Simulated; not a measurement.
# SiH3F: geometry relaxation

System: SiH3F.
Method: RKS PBE0-D4/def2-TZVP.

Figures and captions count atoms from 1; the log counts them from 0 in places.

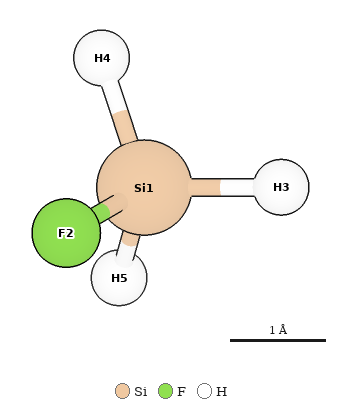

*The input geometry (ball-and-stick view, seen at a tilt; atoms are numbered from 1 in the order of the input).*

Bond lengths as drawn: F–Si 1.60 Å and H–Si 1.48 Å.

### Results in brief

- outcome: converged
- total energy: −10640.1881 eV
- mean-field energy: −10640.1497 eV
- dispersion energy: −0.0384 eV
- SCF solution under orbital rotations: stable
- largest force (length of the vector) at the end: 0.002 eV/Å
- dipole moment: 1.27 D
- hardware: 4 threads of Arm Neoverse V2, 23 GiB of memory available, shared host
- wall time: 1.5 s (CPU time 4.8 s)
- peak memory: 0.52 GiB

### The input
```yaml
crystal:
  periodic: [false, false, false]
  atoms:
    - {symbol: Si, position_ang: [0.104441, 0.175485, 1.895595]}
    - {symbol: F, position_ang: [-1.147951, -0.740483, 1.501738]}
    - {symbol: H, position_ang: [0.150848, 0.278951, 3.373422]}
    - {symbol: H, position_ang: [-0.083117, 1.512866, 1.286719]}
    - {symbol: H, position_ang: [1.335730, -0.466943, 1.380184]}
basis:
  gaussian: {orbitals: def2-TZVP}
hamiltonian: {xc: pbe0, dispersion: d4}
relax: {f_tol: 0.005, max_steps: 200}
```

Command:
```bash
dft run in.yaml --threads 4 --pin off --events-out ev --progress --plain --max-ram 9574MiB
```

### The program's output
```
Functional definition: PBE0
  name "PBE0"
  cite "Adamo & Barone, J. Chem. Phys. 110, 6158 (1999) doi:10.1063/1.478522"
  cite "Perdew, Burke & Ernzerhof, Phys. Rev. Lett. 77, 3865 (1996) doi:10.1103/PhysRevLett.77.3865"
  parent pbe
  parameter a = 0.25
  parameter kappa = 0.804
  parameter beta = 0.06672455060314922
  exchange = (1 - a)*pbe_x(kappa = kappa, mu = beta*pi^2/3) + a*exact_x
  correlation = pbe_c(beta = beta)
556 factors; their error is unknown
mean field evaluation 1: about -10638.8766 eV, gradient 3.0e1 eV
mean field evaluation 2: about -10637.2795 eV, gradient 4.6e1 eV
mean field evaluation 4: about -10640.1054 eV, gradient 4.5e-1 eV
mean field evaluation 8: about -10640.1496 eV, gradient 3.5e-3 eV
mean field -10640.14957787 eV, -391.0182848341 hartree, gradient 4.3e-5 eV, S^2 0.000000; 0 other end points of the search recorded, 0 dependent functions left out
the calculation of the forces begins
reference -10640.14960227 eV, -391.0182857309 hartree; 13, 13 occupied and 73, 73 virtual orbitals, 556 factors
relax step   1: F+E_penalty+E_count = -10640.18802162 eV  Δ(F+E_penalty+E_count) = +0.000e0 eV  max|allowed force component| = 3.845e-2 eV/Å  Δτ_max = 0.0000 Å  (20 SCF iters, accepted)
these checks for a lower state are left out or cut short: starts, cluster_reference, orbital_swaps, neighbouring_geometries, increment
556 factors; their error is unknown
mean field evaluation 16: about -10640.1497 eV, gradient 1.9e-4 eV
mean field -10640.14966394 eV, -391.0182879973 hartree, gradient 1.1e-5 eV, S^2 0.000000; 0 other end points of the search recorded, 0 dependent functions left out
the calculation of the forces begins
reference -10640.14968834 eV, -391.0182888941 hartree; 13, 13 occupied and 73, 73 virtual orbitals, 556 factors
relax step   2: F+E_penalty+E_count = -10640.18810882 eV  Δ(F+E_penalty+E_count) = -8.721e-5 eV  max|allowed force component| = 1.643e-2 eV/Å  Δτ_max = 0.0024 Å  (20 SCF iters, accepted)
these checks for a lower state are left out or cut short: starts, cluster_reference, orbital_swaps, neighbouring_geometries, increment
556 factors; their error is unknown
mean field -10640.14967697 eV, -391.0182884760 hartree, gradient 6.9e-5 eV, S^2 0.000000; 0 other end points of the search recorded, 0 dependent functions left out
the calculation of the forces begins
reference -10640.14970137 eV, -391.0182893728 hartree; 13, 13 occupied and 73, 73 virtual orbitals, 556 factors
relax step   3: F+E_penalty+E_count = -10640.18812309 eV  Δ(F+E_penalty+E_count) = -1.427e-5 eV  max|allowed force component| = 1.670e-3 eV/Å  Δτ_max = 0.0012 Å  (17 SCF iters, accepted)
556 factors; their error is unknown
mean field evaluation 32: about -10640.1497 eV, gradient 3.5e-3 eV
```

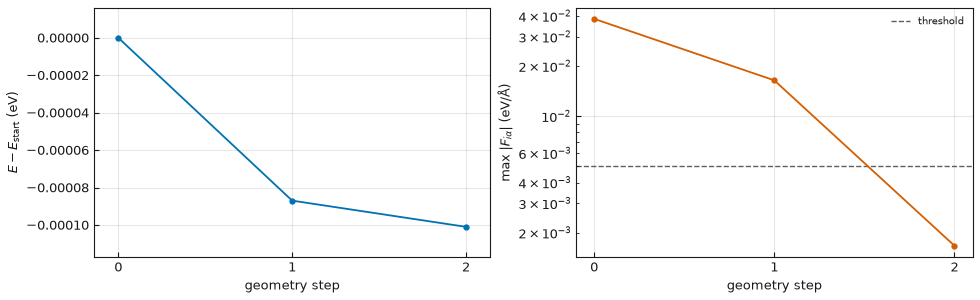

*Progress of the relaxation, step by step (the first geometry is step 0 here and step 1 in the log).*

The energy falls by next to nothing (0.0 eV) in 2 geometry steps. The largest force component goes from 0.038 to 0.0017 eV/Å. The atoms keep their places after the best rigid fit (all moves are under 0.005 Å).

```
mean field -10640.14967697 eV, -391.0182884760 hartree, gradient 6.9e-5 eV, S^2 0.000000; 1 other end points of the search recorded, 0 dependent functions left out
the calculation of the forces begins
reference -10640.14970137 eV, -391.0182893728 hartree; 13, 13 occupied and 73, 73 virtual orbitals, 556 factors
Total energy: -10640.18814749 eV, -391.0197022418 hartree
Atom 0 at     0.103528     0.175052     1.897583 Å, force    -0.000087    -0.000046     0.000065 eV/Å
Atom 1 at    -1.146935    -0.739907     1.499232 Å, force    -0.001028    -0.000752    -0.000386 eV/Å
Atom 2 at     0.152404     0.279954     3.374733 Å, force     0.000036     0.000110     0.001670 eV/Å
Atom 3 at    -0.083492     1.511706     1.286254 Å, force    -0.000400     0.001645    -0.000730 eV/Å
Atom 4 at     1.334446    -0.466928     1.379856 Å, force     0.001478    -0.000957    -0.000619 eV/Å
Dipole moment:     0.206517     0.151108     0.065791 e Å
```

### Trajectory as extended XYZ (Å, eV, eV/Å), 3 frames, from step=1 to step=3
```
5
Properties=species:S:1:pos:R:3:forces:R:3 step=1 energy=-10640.18802
Si    0.1044    0.1755    1.8956   -0.0384  -0.0234   0.0384
F    -1.1480   -0.7405    1.5017    0.0280   0.0190  -0.0105
H     0.1508    0.2790    3.3734    0.0093   0.0054  -0.0065
H    -0.0831    1.5129    1.2867   -0.0005   0.0012  -0.0111
H     1.3357   -0.4669    1.3802    0.0015  -0.0021  -0.0104
5
Properties=species:S:1:pos:R:3:forces:R:3 step=2 energy=-10640.18811
Si    0.1037    0.1752    1.8979   -0.0164  -0.0123  -0.0037
F    -1.1474   -0.7402    1.4998    0.0153   0.0112   0.0032
H     0.1517    0.2794    3.3754    0.0023   0.0018  -0.0040
H    -0.0826    1.5114    1.2855   -0.0034   0.0034   0.0023
H     1.3345   -0.4660    1.3791    0.0023  -0.0042   0.0022
5
Properties=species:S:1:pos:R:3:forces:R:3 step=3 energy=-10640.18812
Si    0.1035    0.1751    1.8976   -0.0001   0.0000   0.0001
F    -1.1469   -0.7399    1.4992   -0.0010  -0.0008  -0.0004
H     0.1524    0.2800    3.3747    0.0000   0.0001   0.0017
H    -0.0835    1.5117    1.2863   -0.0004   0.0016  -0.0007
H     1.3344   -0.4669    1.3799    0.0015  -0.0010  -0.0006
```

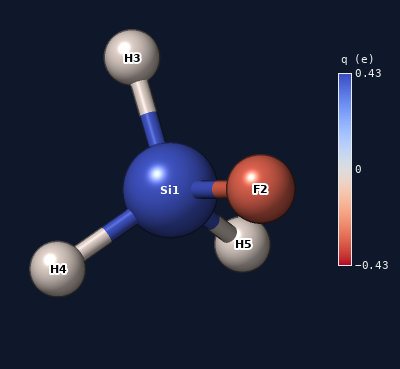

*Mulliken charges, as the colour of each atom (ball-and-stick view, seen at a tilt; atoms are numbered from 1 in the order of the input; Mulliken charges depend strongly on the basis).*

By element: Si +0.41, F −0.32 and H −0.03 e.
